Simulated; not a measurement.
# The substitutional impurity Cl_O in SiO2 (P3_221) at charge +1

Aim: the structure, spin and electronic states of Cl_O in SiO2 (P3_221) with charge +1. The model is a cell of 72 host atoms with 1 O taken out and 1 Cl put in.

Program: an electronic-structure code. Level of theory: plane-wave PAW DFT, PBEsol, HSE06 and PBE0; relaxation and single points of a defect supercell at fixed charge in a uniform background. Results are calculated unless marked as measured.

**1. The starting structure**

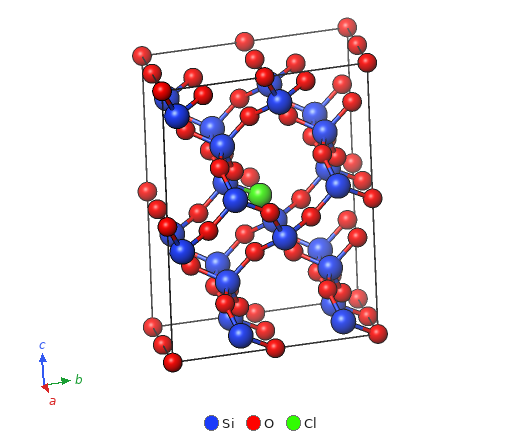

Start, viewed slightly off an axis; silicon blue, oxygen red, chlorine green. Bonds to atoms that aren't drawn are left out. Some periodic images of atoms are drawn too.

The cell holds 72 atoms: 24 Si, 47 O and 1 Cl. Its edges and angles: a = 9.896 Å, b = 9.896 Å, c = 10.882 Å, α = 90.0°, β = 90.0°, γ = 120.0°. It derives from SiO2 (space group P3_221). Nearest the centre at fractional (0.294, 0.427, 0.441): Cl5 at 0.00 Å, Si11 at 1.62 Å, Si21 at 1.62 Å, O17 at 2.63 Å, O7 at 2.64 Å, O25 at 2.64 Å, O27 at 2.65 Å, O4 at 2.67 Å. The cell carries charge +1.

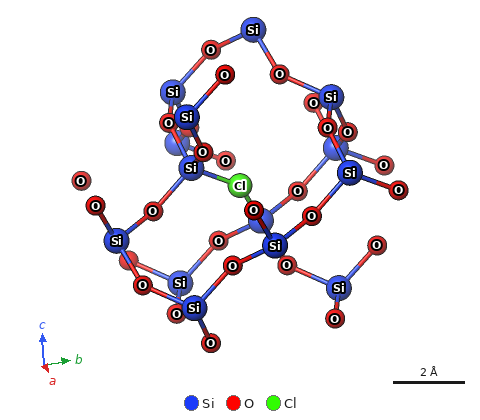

The atoms within 5 Å of the centre. Bonds to atoms that aren't drawn are left out.

Coordinates:

```xyz
72
Lattice="9.8965 0.0000 0.0000 -4.9482 8.5706 0.0000 0.0000 0.0000 10.8825" Properties=species:S:1:pos:R:3 pbc="T T T"
Si   -1.1635    2.0152    1.8137
Si    1.3106    2.2701    0.0000
Si    2.3270    0.0000    3.6275
O    -1.0939    3.1405    2.9817
Cl    0.7926    3.6624    4.7954
O     0.3013    1.7677    1.1679
O     1.3802    1.1448    4.2733
O     2.7754    2.5176    0.6458
O     3.2668    0.6229    2.4595
Si   -1.1635    2.0152    7.2550
Si    1.3106    2.2701    5.4412
Si    2.3270    0.0000    9.0687
O    -1.0939    3.1405    8.4229
O     0.7926    3.6624   10.2367
O     0.3013    1.7677    6.6092
O     1.3802    1.1448    9.7145
O     2.7754    2.5176    6.0870
O     3.2668    0.6229    7.9008
Si   -3.6376    6.3005    1.8137
Si   -1.1635    6.5554    0.0000
Si   -0.1471    4.2853    3.6275
O    -3.5680    7.4258    2.9817
O    -1.6815    7.9477    4.7954
O    -2.1728    6.0530    1.1679
O    -1.0939    5.4301    4.2733
O     0.3013    6.8029    0.6458
O     0.7926    4.9082    2.4595
Si   -3.6376    6.3005    7.2550
Si   -1.1635    6.5554    5.4412
Si   -0.1471    4.2853    9.0687
O    -3.5680    7.4258    8.4229
O    -1.6815    7.9477   10.2367
O    -2.1728    6.0530    6.6092
O    -1.0939    5.4301    9.7145
O     0.3013    6.8029    6.0870
O     0.7926    4.9082    7.9008
Si    3.7848    2.0152    1.8137
Si    6.2589    2.2701    0.0000
Si    7.2752    0.0000    3.6275
O     3.8543    3.1405    2.9817
O     5.7409    3.6624    4.7954
O     5.2495    1.7677    1.1679
O     6.3284    1.1448    4.2733
O     7.7236    2.5176    0.6458
O     8.2150    0.6229    2.4595
Si    3.7848    2.0152    7.2550
Si    6.2589    2.2701    5.4412
Si    7.2752    0.0000    9.0687
O     3.8543    3.1405    8.4229
O     5.7409    3.6624   10.2367
O     5.2495    1.7677    6.6092
O     6.3284    1.1448    9.7145
O     7.7236    2.5176    6.0870
O     8.2150    0.6229    7.9008
Si    1.3106    6.3005    1.8137
Si    3.7848    6.5554    0.0000
Si    4.8011    4.2853    3.6275
O     1.3802    7.4258    2.9817
O     3.2668    7.9477    4.7954
O     2.7754    6.0530    1.1679
O     3.8543    5.4301    4.2733
O     5.2495    6.8029    0.6458
O     5.7409    4.9082    2.4595
Si    1.3106    6.3005    7.2550
Si    3.7848    6.5554    5.4412
Si    4.8011    4.2853    9.0687
O     1.3802    7.4258    8.4229
O     3.2668    7.9477   10.2367
O     2.7754    6.0530    6.6092
O     3.8543    5.4301    9.7145
O     5.2495    6.8029    6.0870
O     5.7409    4.9082    7.9008
```

The host's dielectric constants go in as inputs: (2.49, 2.49, 2.52) for the electrons alone, (4.63, 4.63, 4.85) with the ions, from a response run on this crystal (DFPT, PBEsol) at that run's own cell.

The cell's shortest repeat is 9.9 Å.

**2. Geometry, PBEsol**

Each atom starts 0.05 Å or so off its site in a random direction. Forces are taken at one point at (¼, ¼, ¼). The cell holds 1 electron fewer than the neutral one, with a uniform background that keeps it neutral on the whole.

qp1.relax/input.yaml reads:

```yaml
crystal:
  lattice:
    - [4.94823701, 0.0, 0.0]
    - [-2.4741185, 4.28529895, 0.0]
    - [0.0, 0.0, 5.44124108]
  atoms:
    - { symbol: Si, position: [0.0, 0.470263, 0.333333] }
    - { symbol: Si, position: [0.529737, 0.529737, 0.0] }
    - { symbol: Si, position: [0.470263, 0.0, 0.666667] }
    - { symbol: O, position: [0.145358, 0.732865, 0.547981] }
    - { symbol: O, position: [0.587508, 0.854642, 0.881314] }
    - { symbol: O, position: [0.267135, 0.412492, 0.214648] }
    - { symbol: O, position: [0.412492, 0.267135, 0.785352] }
    - { symbol: O, position: [0.854642, 0.587508, 0.118686] }
    - { symbol: O, position: [0.732865, 0.145358, 0.452019] }
  supercell: [2, 2, 2]
  defects: [{ substitution: { at: 4, symbol: Cl } }]
total_charge: 1
basis:
  ecutwfc: 420
  xc_grid: 2
hamiltonian:
  xc: pbesol
  pseudopotentials: { kind: paw, paw: { folder: soft_1 }, xc_functional: pbe }
kpoints:
  mp_grid: { grid: [1, 1, 1], shift: [0.25, 0.25, 0.25] }
scf:
  occupations: { method: fixed }
  max_iter: 100
output:
  forces: true
  charged_corrections:
    epsilon: [2.49, 2.49, 2.52]
    static_epsilon: [4.63, 4.63, 4.85]
    defect_position: [0.293754, 0.427321, 0.440657]
relax:
  f_tol: 0.02
  max_steps: 60
  random_displacement: { amplitude: 0.05, seed: 6291 }
checkpoint:
  write: "../qp1.relax.run"
  compress: false
  write_wavefunctions: true
  write_every: 100000
```

Run with:

```console
$ dft run input.yaml --threads 8 --pin off --max-ram 18841MiB --backend cpu --events-out ev --progress --plain --runs-dir out
```

Numbers of over 12 decimals in the logs are rounded to 6 here.

Log:

```text
[... repeated set-up lines and file paths are left out, and long positions are rounded to six places ...]
Engine: dft, aarch64-unknown-linux-gnu
Pseudopotentials: kind: paw
Pseudopotential: Si, paw, valence charge 4, recommended cutoff 420 eV (normal), soft_1/Si.paw
Pseudopotential: O, paw, valence charge 6, recommended cutoff 420 eV (normal), soft_1/O.paw
Pseudopotential: Cl, paw, valence charge 7, recommended cutoff 420 eV (normal), soft_1/Cl.paw
Functional definition: PBEsol
  exchange = pbesol_x
  correlation = pbesol_c
Crystal: 72 atoms, lattice volume = 923.038 Å³
Basis set: ecut = 420 eV, 18049 PW (Γ), exchange–correlation on 144×144×150 points (8 copies of the dense FFT grid, shifted against one another)
Bands: 264, of which v1, the nominal top of the filled ones, is band 192 counted from 1 (191 counted from 0)
Symmetry: 1 space group operations
k-points: 1
Non-local potential: Si, projectors of the file, l = 0: 2, l = 1: 2, l = 2: 1
Non-local potential: O, projectors of the file, l = 0: 2, l = 1: 2, l = 2: 1
Non-local potential: Cl, projectors of the file, l = 0: 2, l = 1: 2, l = 2: 1
PAW form: soft (Blöchl's): semilocal exchange-correlation on the pseudo side does not see the compensation charge
PAW frozen core: Si, regenerated for the run's functional, and the local potential with it (the file was generated under x = pbe(κ = 0.804, μ = 0.219515), c = pbe(β = 0.066725))
PAW frozen core: O, regenerated for the run's functional, and the local potential with it (the file was generated under x = pbe(κ = 0.804, μ = 0.219515), c = pbe(β = 0.066725))
PAW frozen core: Cl, regenerated for the run's functional, and the local potential with it (the file was generated under x = pbe(κ = 0.804, μ = 0.219515), c = pbe(β = 0.066725))
PAW one-centre angular grid: Si, 110 points (default); XC on 64 Gauss nodes
PAW one-centre angular grid: O, 110 points (default); XC on 64 Gauss nodes
PAW one-centre angular grid: Cl, 110 points (default); XC on 64 Gauss nodes
Initial density: superposition of atomic densities (chi_scale 0.1, normalization cell, long waves kept (reshape's long-wave potential 0.11 eV rms))
Initial wavefunctions: pseudopotential atomic-orbital guess
Functional: x = pbesol(κ = 0.804, μ = 0.123457), c = pbesol(β = 0.046)
SCF iter   1: F=—  HF=-42451.264744 eV  |F-HF|=—  |Δ(HF+E_count)|=         —  Δρ=1.27e-1  dr2=1.37e2  ethr=3.10e-3  ⟨swp⟩=7.0  Hψ=1035  notcnv=0  defer=65
preconditioner: auto → Resta (q_TF=auto, 2.357 Å⁻¹)  ε∞=2.8  [insulator: Δε(μ)=7.626 eV  Ē_g=17.828 eV  n_scr=212 (ndim 8)  ℏωp=24.0 eV  f_vac=0.005  ε∞_Penn≈2.8]
SCF iter   2: F=—  HF=-42413.120302 eV  |F-HF|=—  |Δ(HF+E_count)|=    3.81e1  Δρ=4.41e-2  dr2=8.01e0  ethr=3.10e-3  ⟨swp⟩=4.0  Hψ=618  notcnv=0  defer=70
SCF iter   3: F=—  HF=-42412.008693 eV  |F-HF|=—  |Δ(HF+E_count)|=    1.11e0  Δρ=2.12e-2  dr2=2.47e0  ethr=2.09e-3  ⟨swp⟩=2.0  Hψ=274  notcnv=0  defer=70
SCF iter   4: F=—  HF=-42411.858287 eV  |F-HF|=—  |Δ(HF+E_count)|=   1.50e-1  Δρ=2.99e-3  dr2=6.80e-2  ethr=6.42e-4  ⟨swp⟩=4.0  Hψ=347  notcnv=0  defer=70
SCF iter   5: F=—  HF=-42411.878955 eV  |F-HF|=—  |Δ(HF+E_count)|=   2.07e-2  Δρ=1.63e-3  dr2=1.81e-2  ethr=1.77e-5  ⟨swp⟩=4.0  Hψ=469  notcnv=0  defer=70
SCF iter   6: F=—  HF=-42411.887139 eV  |F-HF|=—  |Δ(HF+E_count)|=   8.18e-3  Δρ=5.40e-4  dr2=2.68e-3  ethr=4.72e-6  ⟨swp⟩=3.0  Hψ=392  notcnv=0  defer=70
SCF iter   7: F=—  HF=-42411.888634 eV  |F-HF|=—  |Δ(HF+E_count)|=   1.50e-3  Δρ=2.14e-4  dr2=3.84e-4  ethr=6.97e-7  ⟨swp⟩=3.0  Hψ=392  notcnv=0  defer=70
SCF iter   8: F=—  HF=-42411.888951 eV  |F-HF|=—  |Δ(HF+E_count)|=   3.17e-4  Δρ=9.84e-5  dr2=6.72e-5  ethr=9.99e-8  ⟨swp⟩=2.0  Hψ=388  notcnv=0  defer=70
SCF iter   9: F=-42411.888980 eV  HF=-42411.888977 eV  |F-HF|=2.89e-6  |Δ(HF+E_count)|=   2.63e-5  Δρ=1.46e-5  dr2=1.81e-6  ethr=2.60e-9  ⟨swp⟩=4.0  Hψ=1083  notcnv=0
SCF 1 converged in 9 iterations: F = -42411.888980 eV  dr2 = 1.81e-6
  greatest PAW one-centre occupation: 0.930 electrons in one spin orbital (limit 2), on the Cl atom at site 4 (counted from 0), in its partial waves of l = 0
relax step   1: F+E_penalty+E_count = -42411.88898036 eV  Δ(F+E_penalty+E_count) = +0.000e0 eV  max|allowed force component| = 1.939e1 eV/Å  Δτ_max = 0.0000 Å  (9 SCF iters, dr2 threshold 1.00e-5 eV, accepted)
[... the SCF cycles and remarks between the steps are left out from here to the last step ...]
relax step   2: F+E_penalty+E_count = -42419.60932138 eV  Δ(F+E_penalty+E_count) = -7.720e0 eV  max|allowed force component| = 6.876e0 eV/Å  Δτ_max = 0.1976 Å  (7 SCF iters, dr2 threshold 1.00e-4 eV, accepted)
relax step   3: F+E_penalty+E_count = -42422.24609356 eV  Δ(F+E_penalty+E_count) = -2.637e0 eV  max|allowed force component| = 1.735e0 eV/Å  Δτ_max = 0.1949 Å  (6 SCF iters, dr2 threshold 1.00e-4 eV, accepted)
relax step   4: F+E_penalty+E_count = -42422.76521739 eV  Δ(F+E_penalty+E_count) = -5.191e-1 eV  max|allowed force component| = 5.384e-1 eV/Å  Δτ_max = 0.2000 Å  (5 SCF iters, dr2 threshold 1.00e-4 eV, accepted)
relax step   5: F+E_penalty+E_count = -42422.82756907 eV  Δ(F+E_penalty+E_count) = -6.235e-2 eV  max|allowed force component| = 2.858e-1 eV/Å  Δτ_max = 0.2000 Å  (7 SCF iters, dr2 threshold 1.85e-5 eV, accepted)
relax step   6: F+E_penalty+E_count = -42422.86452257 eV  Δ(F+E_penalty+E_count) = -3.695e-2 eV  max|allowed force component| = 9.197e-2 eV/Å  Δτ_max = 0.0766 Å  (6 SCF iters, dr2 threshold 7.86e-6 eV, accepted)
relax step   7: F+E_penalty+E_count = -42422.86831807 eV  Δ(F+E_penalty+E_count) = -3.796e-3 eV  max|allowed force component| = 2.352e-2 eV/Å  Δτ_max = 0.0277 Å  (6 SCF iters, dr2 threshold 8.76e-7 eV, accepted)
SCF iter   1: F=—  HF=-42422.871391 eV  |F-HF|=—  |Δ(HF+E_count)|=         —  Δρ=8.12e-4  dr2=4.08e-3  ethr=1.08e-5  ⟨swp⟩=6.0  Hψ=527  notcnv=0  defer=70
SCF iter   2: F=—  HF=-42422.870259 eV  |F-HF|=—  |Δ(HF+E_count)|=   1.13e-3  Δρ=4.38e-4  dr2=1.21e-3  ethr=1.06e-6  ⟨swp⟩=3.0  Hψ=431  notcnv=0  defer=70
SCF iter   3: F=—  HF=-42422.869951 eV  |F-HF|=—  |Δ(HF+E_count)|=   3.08e-4  Δρ=1.25e-4  dr2=9.38e-5  ethr=3.16e-7  ⟨swp⟩=2.0  Hψ=372  notcnv=0  defer=70
SCF iter   4: F=—  HF=-42422.869031 eV  |F-HF|=—  |Δ(HF+E_count)|=   9.20e-4  Δρ=3.66e-5  dr2=6.26e-6  ethr=2.44e-8  ⟨swp⟩=2.0  Hψ=390  notcnv=0  defer=66
SCF iter   5: F=—  HF=-42422.869034 eV  |F-HF|=—  |Δ(HF+E_count)|=   2.10e-6  Δρ=9.70e-6  dr2=8.71e-7  ethr=1.63e-9  ⟨swp⟩=2.0  Hψ=352  notcnv=0  defer=66
SCF iter   6: F=—  HF=-42422.869034 eV  |F-HF|=—  |Δ(HF+E_count)|=   7.15e-8  Δρ=4.39e-6  dr2=1.48e-7  ethr=2.27e-10  ⟨swp⟩=2.0  Hψ=390  notcnv=0  defer=66
SCF iter   7: F=-42422.869034 eV  HF=-42422.869034 eV  |F-HF|=1.28e-8  |Δ(HF+E_count)|=   3.06e-8  Δρ=1.65e-6  dr2=2.18e-8  ethr=2.60e-11  ⟨swp⟩=5.0  Hψ=797  notcnv=0
SCF 8 converged in 7 iterations: F = -42422.869034 eV  dr2 = 2.18e-8
relax step   8: F+E_penalty+E_count = -42422.86903370 eV  Δ(F+E_penalty+E_count) = -7.156e-4 eV  max|allowed force component| = 1.022e-2 eV/Å  Δτ_max = 0.0160 Å  (7 SCF iters, accepted)
NSCF: frozen V_eff on 1 k-points
the band table was solved once a step of the walk had ended and its energy, with any forces and stress, was formed, with the checks that follow a solve (1455 applications of the Hamiltonian). They found nothing against the state; [...]
SCF converged after 7 iterations
Free energy (F): -42422.869034 eV
Harris-Foulkes:  -42422.869034 eV  (|F-HF|=1.28e-8)
Internal energy: -42422.869034 eV  (E = F + TS)
E sigma→0 (E₀):  -42422.869034 eV
Fermi energy:    2.401792 eV
--- Per-component energies (eV) ---
  E_band       = -1676.397909
  E_kinetic    = 9261.830864
  E_local      = -23103.014800  (includes V_loc(G=0)·N_el)
  E_nonlocal   = 3036.342104
  E_hartree    = 8409.472164
  E_xc         = -4786.737084
  E_vxc        = -5547.426145  (∫ρ·V_xc dr)
  E_paw        = -20017.355022  (= ΣΔE_a)
  E_vpaw       = -2143.115769  (= ΣTr[D̂ρ^β])
  E_aug_tail   = 0.039302  (compensation charges beyond the density's cutoff)
  E_ewald      = -15225.940984
  E_core_change = 2.494421  (= ΣΔE_core)
  E_smearing   = -0.000000  (= −TS)
  E_closure    = 0.000000  (closes the sum)
  E_deformation_potential = 11.798671  (in the stress; not in F)
  Σ components = -42422.869034   (vs F -42422.869034, Δ=0.00e0)
--- Forces (eV/Å), atoms counted from 1 ---
  atom   1  Si    -0.00114727    -0.00471820    -0.00312872
  atom   2  Si     0.00038641     0.00070271    -0.00170933
  [... 1 atom left out ...]
  atom   4  O     -0.00333218     0.00093341    -0.00088605
  atom   5  Cl     0.00013266     0.01021566    -0.00169732
  [... 1 atom left out ...]
  atom   7  O      0.00252303    -0.00553402    -0.00019774
  [... 3 atoms left out ...]
  atom  11  Si    -0.00377518    -0.00319974     0.00285481
  [... 3 atoms left out ...]
  atom  15  O      0.00521123     0.00242944    -0.00317818
  [... 1 atom left out ...]
  atom  17  O     -0.00708621    -0.00426388    -0.00000710
  [... 3 atoms left out ...]
  atom  21  Si    -0.00648711    -0.00255131     0.00563826
  [... 3 atoms left out ...]
  atom  25  O      0.00185680    -0.00542008    -0.00003647
  [... 1 atom left out ...]
  atom  27  O     -0.00013252     0.00407746    -0.00891418
  [... 8 atoms left out ...]
  atom  36  O      0.00096696     0.00019329     0.00105772
  [... 36 atoms left out ...]
  max |Σ_I F_I| component: 5.15e-6 eV/Å
--- Charged-cell corrections in eV (Makov–Payne, q = +1.000 e, ε = [4.630, 4.630, 4.850]) ---
  F (periodic)     = -42422.869034  (uncorrected; the corrections below are reported, never added to it)
  E_corr1          = +0.446651  (monopole, q²α_M/2ε̄L, of the cell on which ε is isotropic)
  F Makov-Payne    = -42422.422382  (F + E_corr1; no measured alignment; for a localised charge, not one spread in a band: unchecked)
  no potential alignment in this run, which stands beside a crystal: run the host's input off dft write-host-input, and read the two finished runs by dft place-levels (neither reads a slab, a wire or a sheet, whose cell leaves a vacuum)
--- Band table (eV) ---
  k-point 0: bands = ["-16.8022", "-16.7012", "-16.5466", "-16.4660", [... 256 left out ...] "13.9916", "14.0470", "14.0916", "14.1154"]
--- Relaxed structure (8 steps of the walk, 8 accepted, 0 SCFs on fresh bases) ---
  F+E_penalty+E_count = -42422.86903370 eV   max|allowed force component| = 1.022e-2 eV/Å
  atoms:
    - { symbol: Si, position: [-0.001216, 0.231701, 0.163917] }
    - { symbol: Si, position: [0.268477, 0.271192, -0.001715] }
    [... 1 atom left out ...]
    - { symbol: O, position: [0.070003, 0.361137, 0.276617] }
    - { symbol: Cl, position: [0.354415, 0.468462, 0.447413] }
    [... 1 atom left out ...]
    - { symbol: O, position: [0.196661, 0.127734, 0.390538] }
    [... 3 atoms left out ...]
    - { symbol: Si, position: [0.260548, 0.233131, 0.511091] }
    [... 3 atoms left out ...]
    - { symbol: O, position: [0.133407, 0.203249, 0.612391] }
    [... 1 atom left out ...]
    - { symbol: O, position: [0.422737, 0.260453, 0.562674] }
    [... 3 atoms left out ...]
    - { symbol: Si, position: [0.223138, 0.519246, 0.312092] }
    [... 3 atoms left out ...]
    - { symbol: O, position: [0.196634, 0.640296, 0.389831] }
    [... 1 atom left out ...]
    - { symbol: O, position: [0.353611, 0.583807, 0.207919] }
    [... 8 atoms left out ...]
    - { symbol: O, position: [0.367534, 0.576590, 0.725136] }
    [... 36 atoms left out ...]
```

It took 53 s on 8 threads of Arm Neoverse V1, shared host; peak memory 1.6 GiB.

Relaxation path:

| step | energy less that of the first step (eV) | largest force component (eV/Å) |
| --- | --- | --- |
| 1 | 0.0000 | 19.3942 |
| 2 | -7.7203 | 6.8762 |
| 3 | -10.3571 | 1.7355 |
| 4 | -10.8762 | 0.5384 |
| 5 | -10.9386 | 0.2858 |
| 6 | -10.9755 | 0.0920 |
| 7 | -10.9793 | 0.0235 |
| 8 | -10.9801 | 0.0102 |

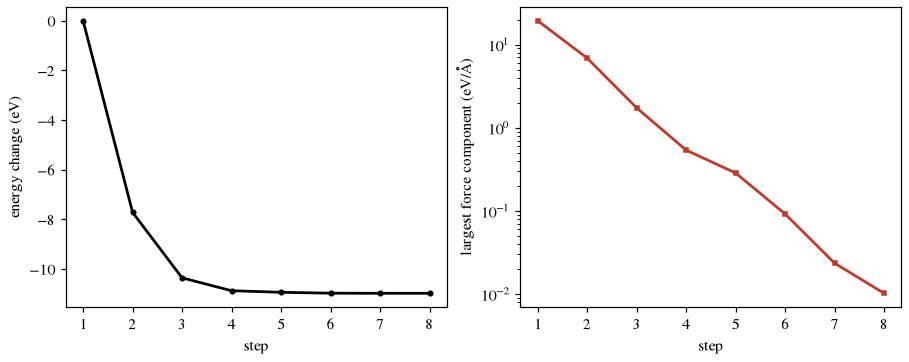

Energy and largest force along the relaxation.

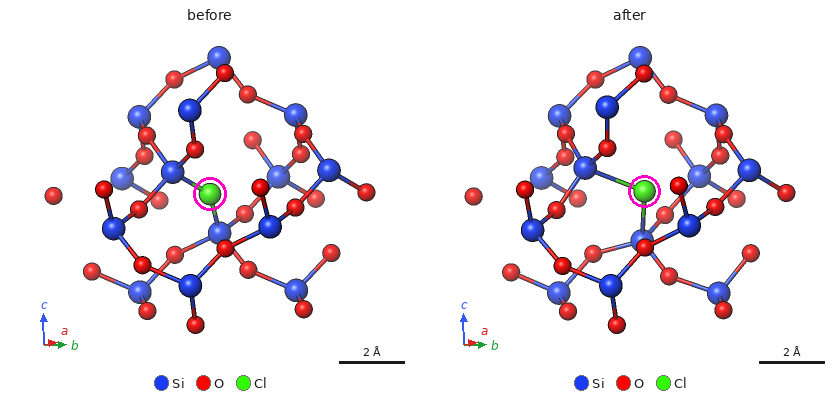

Before and after: the atoms that start within 5 Å of the centre. Cl5, which moves most, is ringed if it is among them. Bonds to atoms that aren't drawn are left out.

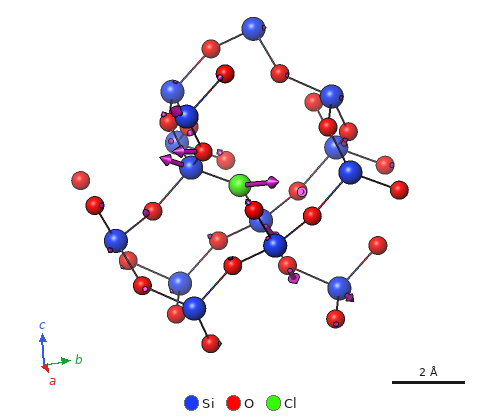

Displacements in the relaxation from the typed sites near the centre, exaggerated, the mean shift taken out; the longest in the cell stands for 0.53 Å. Bonds to atoms that aren't drawn are left out.

The atoms that moved most (Å, from the sites as typed, ahead of the random displacement, the mean shift of all atoms taken out):

| atom | dx | dy | dz | length |
| --- | --- | --- | --- | --- |
| Cl5 | 0.393 | 0.347 | 0.074 | 0.529 |
| Si21 | -0.218 | 0.160 | -0.231 | 0.355 |
| Si11 | 0.110 | -0.277 | 0.121 | 0.322 |
| O17 | 0.115 | -0.291 | 0.036 | 0.315 |
| O27 | -0.186 | 0.090 | -0.197 | 0.285 |
| O32 | -0.182 | -0.005 | 0.141 | 0.230 |
| O18 | 0.135 | -0.104 | 0.135 | 0.217 |
| Si46 | 0.141 | -0.134 | 0.092 | 0.215 |

The largest force component ends at 0.0102 eV/Å, within the tolerance of 0.02 eV/Å. The energy fell by 10.98 eV, counted from the randomly displaced start.

Neighbours of Cl5 at the end:

```
atom  distance (Å)
Si11         2.146
Si21         2.182
 O17         2.768
 O27         2.847
 O25         2.894
  O7         2.988
 O15         3.026
  O4         3.085
 O61         3.092
 O69         3.124
 O35         3.144
```

(Continued in part 2 of 3.)

[Logs are printed without paths, hosts, clocks, repeated set-up lines and the standing remarks that a program may print on its own settings, such as how far it seeks lower states.]

[Hosts, paths, dates, database ids (printed as entryN), source tags and the programs' standing remarks are cut or masked in the printed files.]

[A defect's name tells the site on which it was built; relaxed atoms can leave that site.]

[For some hosts the program warned that the k-mesh of the response run may be too coarse for force constants and the static dielectric constant; such warnings are not shown here.]
